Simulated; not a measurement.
Consider PaBr4 (I4_1/amd).

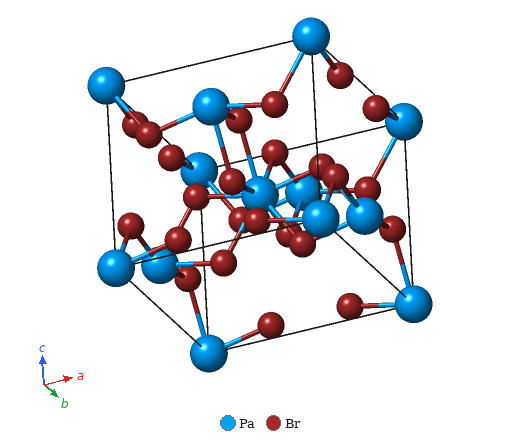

The structure (protactinium blue, bromine red). Some periodic images of atoms are drawn too.

It takes space group I4_1/amd (No. 141, tetragonal). Conventional cell: a = 8.824 Å, b = 8.824 Å, c = 7.957 Å, α = 90.00°, β = 90.00°, γ = 90.00°. Nearest to Pa lie 8 Br at 2.77 to 3.07 Å. Nearest to Br lie 2 Pa at 2.77 to 3.07 Å. Farther neighbours and most contacts between anions are not listed.

```cif
data_structure
_symmetry_space_group_name_H-M 'P 1'
_symmetry_Int_Tables_number 1
_cell_length_a 7.4000
_cell_length_b 7.4000
_cell_length_c 7.4000
_cell_angle_alpha 106.801
_cell_angle_beta 106.801
_cell_angle_gamma 114.954
_cell_volume 309.78
loop_
_atom_site_label
_atom_site_type_symbol
_atom_site_fract_x
_atom_site_fract_y
_atom_site_fract_z
_atom_site_occupancy
Pa1 Pa 0.00000 0.00000 0.00000 1
Pa2 Pa 0.75000 0.25000 0.50000 1
Br3 Br 0.23600 0.92900 0.30700 1
Br4 Br 0.67900 0.87200 0.19300 1
Br5 Br 0.62200 0.92900 0.69300 1
Br6 Br 0.67900 0.48600 0.80700 1
Br7 Br 0.51400 0.32100 0.19300 1
Br8 Br 0.07100 0.76400 0.69300 1
Br9 Br 0.12800 0.32100 0.80700 1
Br10 Br 0.07100 0.37800 0.30700 1
```

The cell and positions come from the Crystallography Open Database and are kept as given unless a step says otherwise. The program's search for lower electronic states was switched off, so nothing shows that the state found is the lowest. Spin-orbit coupling is left out unless a run names it. PAW set soft_2, made with PBE.

A constrained-RPA run (non-magnetic LDA; Pa f + anion p, bands v25 to c13, 2×2×2 mesh, medium accuracy) builds 38 functions on bands 7.2 eV wide, with 50.0 electrons in the window. The bare on-site interaction is 16.2 eV and the bare J 0.46 eV.

Q: Estimate U, U′ and J.

On the Pa f shell, U = 5.68 eV (35 % of the bare value), U′ = 4.95 eV, J = 0.34 eV.

The parent state is non-magnetic and the interaction static (zero frequency); U depends on the window and the orbitals, so it belongs to this model alone. Spin-orbit coupling, which is strong for atoms this heavy, is left out. A window that holds the anion p bands defines a model with explicit ligands; its U belongs to that model and is not the U of DFT+U. Coarse meshes can leave U off its limit, most where the target bands are metallic.

The run (SCF and constrained RPA, LDA, PaBr4, 10 atoms, k-mesh 4×4×4, cutoff 420 eV, screening k-mesh 2×2×2) took 11 min on 8 threads of Arm Neoverse V2, shared host.

[Paths, hosts, dates, memory and timing lines, banners, echoed tables and standing remarks are left out of the program output.]

[Logs are printed without paths, hosts, clocks, repeated set-up lines and the standing remarks that a program may print on its own settings, such as how far it seeks lower states.]

[Runs of the session that timed out or met a known fault of the program may be left out.]

[Hosts, paths, dates, database ids (printed as entryN), source tags and the programs' standing remarks are cut or masked in the printed files.]
